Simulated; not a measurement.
# Neighbours in BaPtSi₃, shell by shell

BaPtSi₃, tetragonal, space group I4mm (No. 107); a = 4.441 Å and c = 10.086 Å. Cell and atoms were relaxed with PBE.

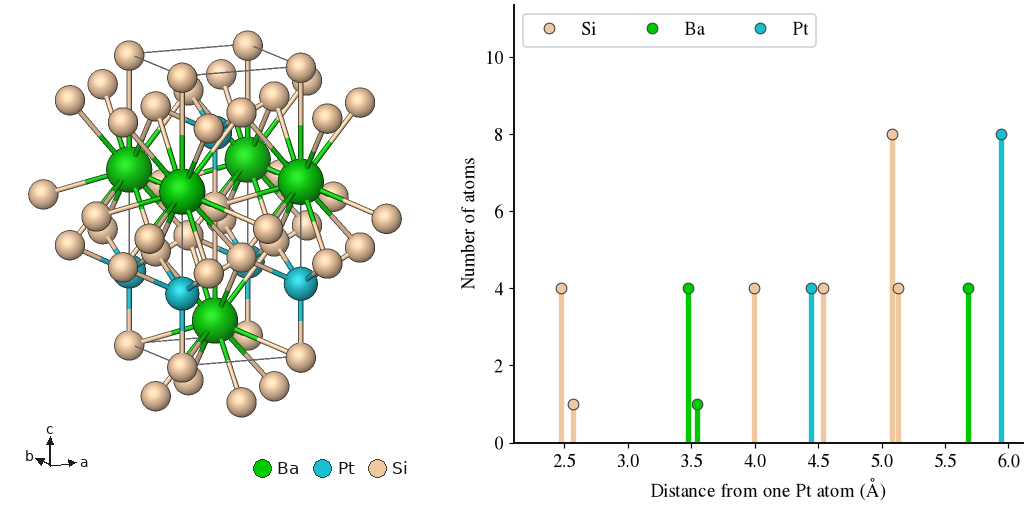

Counting outward from one Pt, the atoms come in shells: 4 Si at 2.47 Å, 1 Si at 2.57 Å, 4 Ba at 3.48 Å and 1 Ba at 3.55 Å. These are the distances at which a pair distribution function of the crystal peaks. The nearest other Pt atoms lie 4.44 Å away, 1.80 times as far as the first shell.

| distance (Å) | element | atoms |
| --- | --- | --- |
| 2.472 | Si | 4 |
| 2.572 | Si | 1 |
| 3.478 | Ba | 4 |
| 3.548 | Ba | 1 |
| 3.995 | Si | 4 |
| 4.441 | Pt | 4 |
| 4.536 | Si | 4 |
| 5.082 | Si | 8 |
| 5.132 | Si | 4 |
| 5.684 | Ba | 4 |
| 5.941 | Pt | 8 |

The structure is taken as given: this run doesn't tell whether it is the form that the compound takes at room conditions.

Run time: 37 s on 4 threads of Arm Neoverse V2, shared host (cell relaxation, PBE, BaSi3Pt, 5 atoms, k-mesh 10×10×10, cutoff 420 eV).
